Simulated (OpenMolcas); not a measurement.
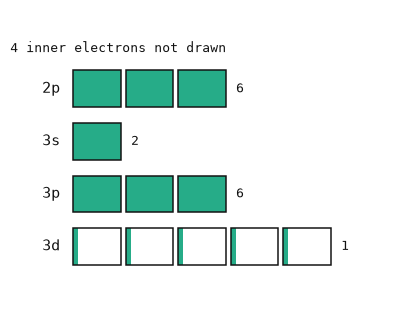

**Figure 1.** The outer shells of the leading configuration of the lowest level: a box for each of the 2l + 1 orbitals, shaded by the share of the shell that is filled, with the electron count at the right.

Multiconfigurational calculation for V⁴⁺

- system: V⁴⁺, among 6 point charges of −2.2 e at 1.59 Å, octahedron (Oh), whose field is part of the energies.
- method: state-averaged CASSCF, active space 1 electron in the shell 3d, basis ANO-RCC-VDZP, DKH2 scalar Hamiltonian, spin-orbit coupling by RASSI with atomic mean-field integrals (OpenMolcas)

## Log (extracts)
```
--- SEWARD ---
Basis set label: V.ANO-RCC...5S4P2D1F.

      Electronic valence basis set:
      ------------------
      Associated Effective Charge  23.000000 au
      Associated Actual Charge     23.000000 au
      Nuclear Model: Point charge

      Shell  nPrim  nBasis  Cartesian Spherical Contaminant
         s      21       5        X
         p      15       4        X
         d      10       2                 X
         f       6       1                 X
                  Relativistic Douglas-Kroll-Hess integrals:
                    - DKH order of Hamiltonian: 2
                    - DKH order of Properties : 0
                  Atomic mean-field integrals
--- RASSCF ---
Wave function specifications:
      -----------------------------

      Number of closed shell electrons          18
      Number of electrons in active shells       1
      Max number of holes in RAS1 space          0
      Max nr of electrons in RAS3 space          0
      Number of inactive orbitals                9
      Number of active orbitals                  5
      Number of secondary orbitals              20
      Spin quantum number                      0.5
      State symmetry                             1
Orbital specifications:
      -----------------------

      Symmetry species                           1   2
                                                ag  au
      Frozen orbitals                            0   0
      Inactive orbitals                          3   6
      Active orbitals                            5   0
      RAS1 orbitals                              0   0
      RAS2 orbitals                              5   0
      RAS3 orbitals                              0   0
      Secondary orbitals                         7  13
      Deleted orbitals                           0   0
      Number of basis functions                 15  19
      Number of CSFs                             5
      Number of root(s) required                 5
      Iter CI   SX   CI       RASSCF       Energy    max ROT     max BLB   max BLB  Level Ln srch  Step   QN
          iter iter root      energy       change     param      element    value   shift minimum  type update
 Nr of preliminary CI iterations:   1
        1   1    6    0  -962.02800280    0.00E+00  -1.91E-01*   6  12 2 -5.35E-01*  1.26   0.00    SX    NO
        2   1    6    0  -962.24014452   -2.12E-01*  9.15E-02    5   8 2  7.18E-02*  1.35   0.00    SX    NO
        3   1    6    0  -962.26080318   -2.07E-02*  4.63E-02    5   8 2  2.19E-02*  1.39   0.00    SX    NO
        4   1    5    0  -962.26568079   -4.88E-03*  2.43E-02    6  13 1  1.03E-02*  1.40   0.00    SX    NO
        5   1    5    0  -962.26722628   -1.55E-03*  2.89E-02    6  12 2  7.09E-03*  1.41   2.35    LS   YES
        6   1    5    0  -962.26797805   -7.52E-04*  6.41E-03    6  12 2  3.51E-03*  1.42   1.13    QN   YES
        7   1    5    0  -962.26802370   -4.56E-05*  3.59E-03    5   8 2 -1.56E-03*  1.42   1.57    LS   YES
        8   1    5    0  -962.26803059   -6.89E-06*  2.63E-03    5   8 2 -9.43E-04*  1.42   1.01    QN   YES
        9   1    5    0  -962.26803824   -7.65E-06* -1.46E-03    6  12 2 -6.30E-04*  1.42   1.56    LS   YES
       10   1    5    0  -962.26803936   -1.13E-06*  2.28E-04    6  12 2 -4.68E-04*  1.42   1.00    QN   YES
       11   1    4    0  -962.26803956   -1.97E-07*  9.08E-05    3  10 1 -1.42E-04*  1.42   1.36    QN   YES
       12   1    4    0  -962.26803958   -1.75E-08* -8.95E-06    3  10 1 -1.89E-05   1.42   1.05    QN   YES
       13   1    3    0  -962.26803958   -5.11E-10  -6.02E-06    4  10 2  9.52E-06   1.42   1.61    QN   YES
      Convergence after 13 iterations
       14   1    3    0  -962.26803958   -1.07E-10  -6.02E-06    3  10 1  1.45E-06   1.42   1.61    QN   YES
      Natural orbitals and occupation numbers for root  1
      sym 1:   1.000000   0.000000   0.000000   0.000000   0.000000
      Natural orbitals and occupation numbers for root  2
      sym 1:  -0.000000  -0.000000   0.000000   1.000000   0.000000
      Natural orbitals and occupation numbers for root  3
      sym 1:  -0.000000   1.000000   0.000000   0.000000  -0.000000
::    RASSCF root number  1 Total energy:   -962.29111755
::    RASSCF root number  2 Total energy:   -962.29111755
::    RASSCF root number  3 Total energy:   -962.29111755
::    RASSCF root number  4 Total energy:   -962.23342263
::    RASSCF root number  5 Total energy:   -962.23342263
--- RASSI ---
SPIN-FREE ENERGIES:
  (Shifted by EMIN (a.u.) =       -962.2911175455)

 SF State       Relative EMIN(au)   Rel lowest level(eV)    D:o, cm**(-1)      L_eff

     1             0.0000000000        0.0000000000              0.0000         2.0
     2             0.0000000000        0.0000000000              0.0000         2.0
     3             0.0000000000        0.0000000000              0.0000         2.0
     4             0.0576949160        1.5699586446          12662.5704         2.0
     5             0.0576949160        1.5699586446          12662.5704         2.0
     Dipole printing threshold changed to   1.00000000E+00
Eigenvalues of complex Hamiltonian:
   -----------------------------------
  (Shifted by EMIN (a.u.) =       -962.2911175455)

 SO State       Relative EMIN(au)   Rel lowest level(eV)    D:o, cm**(-1)     J-value

     1            -0.0005511681        0.0000000000              0.0000         1.7
     2            -0.0005511681        0.0000000000              0.0000         1.6
     3            -0.0005511681        0.0000000000              0.0000         1.4
     4            -0.0005511681        0.0000000000              0.0000         1.3
     5             0.0010405497        0.0433128463            349.3417         2.0
     6             0.0010405497        0.0433128463            349.3417         2.0
     7             0.0577258093        1.5857973412          12790.3181         2.1
     8             0.0577258093        1.5857973412          12790.3181         2.1
     9             0.0577258093        1.5857973412          12790.3181         1.2
    10             0.0577258093        1.5857973412          12790.3181         1.2
Weights of the five most important spin-orbit-free states for each spin-orbit state.

 SO State  Total energy (au)           Spin-free states, spin, and weights
 -------------------------------------------------------------------------------------------------------
    1        -0.000551       3 0.5  0.6663    2 0.5  0.1666    1 0.5  0.1665    5 0.5  0.0004    4 0.5  0.0001
    2        -0.000551       2 0.5  0.5240    1 0.5  0.2530    3 0.5  0.2225    5 0.5  0.0003    4 0.5  0.0002
    3        -0.000551       3 0.5  0.4438    1 0.5  0.4132    2 0.5  0.1425    4 0.5  0.0003    5 0.5  0.0002
    4        -0.000551       1 0.5  0.4999    2 0.5  0.4995    4 0.5  0.0004    5 0.5  0.0001    3 0.5  0.0000
    5         0.001041       1 0.5  0.3333    3 0.5  0.3333    2 0.5  0.3333    5 0.5  0.0000    4 0.5  0.0000
    6         0.001041       3 0.5  0.3333    1 0.5  0.3333    2 0.5  0.3333    5 0.5  0.0000    4 0.5  0.0000
    7         0.057726       5 0.5  0.9995    3 0.5  0.0003    2 0.5  0.0003    1 0.5  0.0000    4 0.5  0.0000
    8         0.057726       5 0.5  0.9995    3 0.5  0.0003    2 0.5  0.0003    1 0.5  0.0000    4 0.5  0.0000
    9         0.057726       4 0.5  0.9995    1 0.5  0.0004    2 0.5  0.0001    3 0.5  0.0001    5 0.5  0.0000
   10         0.057726       4 0.5  0.9995    1 0.5  0.0004    2 0.5  0.0001    3 0.5  0.0001    5 0.5  0.0000
 -------------------------------------------------------------------------------------------------------
```

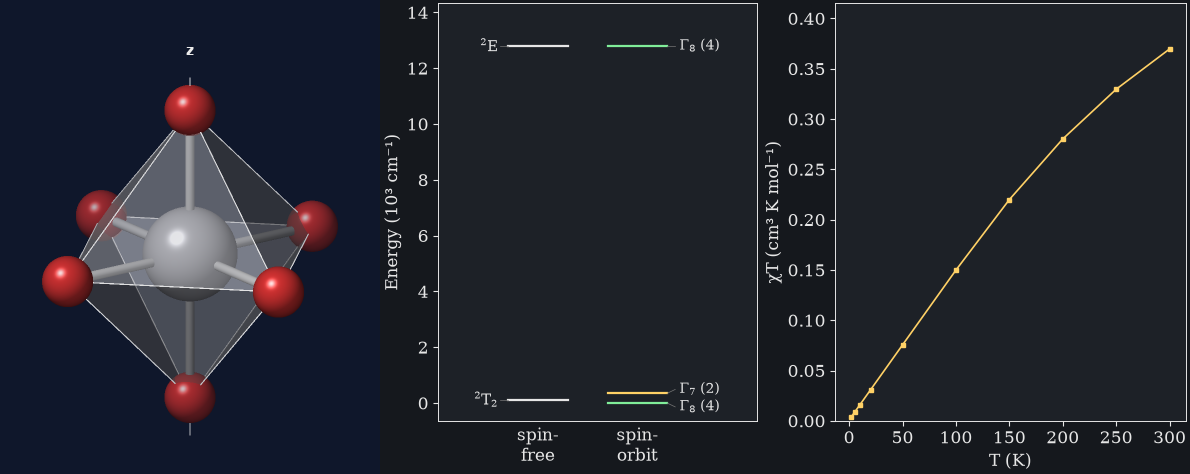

**Figure 2.** V⁴⁺ (3d) among 6 point charges of −2.2 e at 1.59 Å, arranged as: octahedron (Oh), with its levels and susceptibility. Labels give the representation in O, Td, D4 or D3 as the site allows (double group for half-integer spin) where it could be assigned and, in brackets, the degeneracy; spin-free states, where drawn, share the zero of the spin-orbit levels. Powder susceptibility by Van Vleck's formula. The ground level is Γ₈, 4-fold degenerate, 100 % from states of spin multiplicity 2. The next level lies at 349 cm⁻¹ (Γ₇). The lowest spin-free state is ²T₂, from the free-ion D term; of the same spin there follows at 12,700 cm⁻¹ (²E) above it. A ligand-field fit to the spin-free states gives |10Dq| = 12,700 cm⁻¹. χT is close to 0 cm³ K mol⁻¹ at 2 K and 0.370 at 300 K, an effective moment of 1.72 μB.

## Input
```
&GATEWAY
Coord
1

V 0.0 0.0 0.0
Basis=ANO-RCC-VDZP
Group=XYZ
NoMove
AngMom=0.0 0.0 0.0
AMFI
XField
3 Angstrom 0
1.590000 0.000000 0.000000 -2.200000
0.000000 1.590000 0.000000 -2.200000
0.000000 0.000000 1.590000 -2.200000
&SEWARD
&RASSCF
FileOrb=start.orb
Symmetry=1
Spin=2
nActEl=1 0 0
Inactive=3 6
Ras2=5 0
CIRoot=5 5 1
SDav=5
CIMx=300
Iter=120 100
PrWF=0.3
OrbListing=Nothing
MaxOrb=0
>>> COPY $Project.JobIph JOB001
&RASSI
NrOfJobIphs=1 5
1 2 3 4 5
IphNames
JOB001
EJob
SpinOrbit
DIPRint=1.0
SOCoupling=1000.0
Subsets=2
Property=9
'ANGMOM' 1 'ANGMOM' 2 'ANGMOM' 3 'MLTPL  1' 1 'MLTPL  1' 2 'MLTPL  1' 3
'AMFI' 1 'AMFI' 2 'AMFI' 3
SOProperty=3
'ANGMOM' 1 'ANGMOM' 2 'ANGMOM' 3
```

The file start.orb holds starting orbitals from an earlier step. A driver script formed the levels outside the program, from RASSI's spin-orbit matrix and the active-space energies, averaged over the components of each term or state.

Launched with:
```bash
OMP_NUM_THREADS=1 MOLCAS_MEM=1689 MOLCAS_PROJECT=a pymolcas a.inp > a.log  # once for each step of the input, in one work folder
```

## Results in brief

| quantity | value |
| --- | --- |
| outcome | converged |
| energy of the lowest spin-free term | −962.29112 hartree |
| energy of the lowest spin-orbit level | −962.29167 hartree |
| largest spread among components of a term | 0.0 cm⁻¹ |
| hardware | 1 thread of Arm Neoverse V2, 112 GiB of memory available, shared host |
| wall time | 1.5 s |

## Notes

Limits: point charges lack covalency, field too small at true ligand charges.
